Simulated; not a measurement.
# CsEuCl₃: which moments are parallel?

CsEuCl₃, tetragonal, space group P4mm (No. 99). Collinear spins, PBEsol+U. Red arrows stand for moments up, blue ones for moments down; the arrows' direction in space is only a way to draw them. Other atoms are drawn small. Thin lines mark a cell that repeats in the calculation.

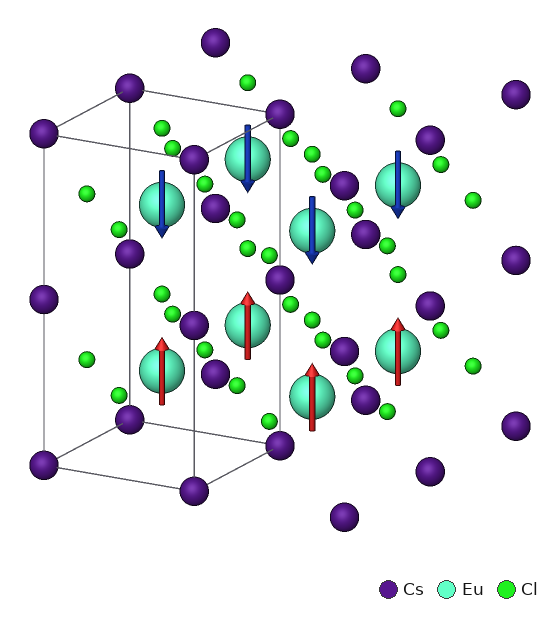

The Eu atoms carry 6.78 μB each, as the program attributes them to the atoms. Counted once each, as many moments point up as down, so the order is antiferromagnetic; the picture shows some atoms more than once. Seen from any one Eu atom, all four Eu at 5.59 Å are parallel; both Eu at 5.62 Å are antiparallel. One run doesn't tell whether another order has a lower energy.

Measured cost: 19 s on 4 threads of Arm Neoverse V2, shared host (SCF, PBEsol+U, spin-polarised, CsEuCl3, 10 atoms, k-mesh 6×6×3, cutoff 420 eV).
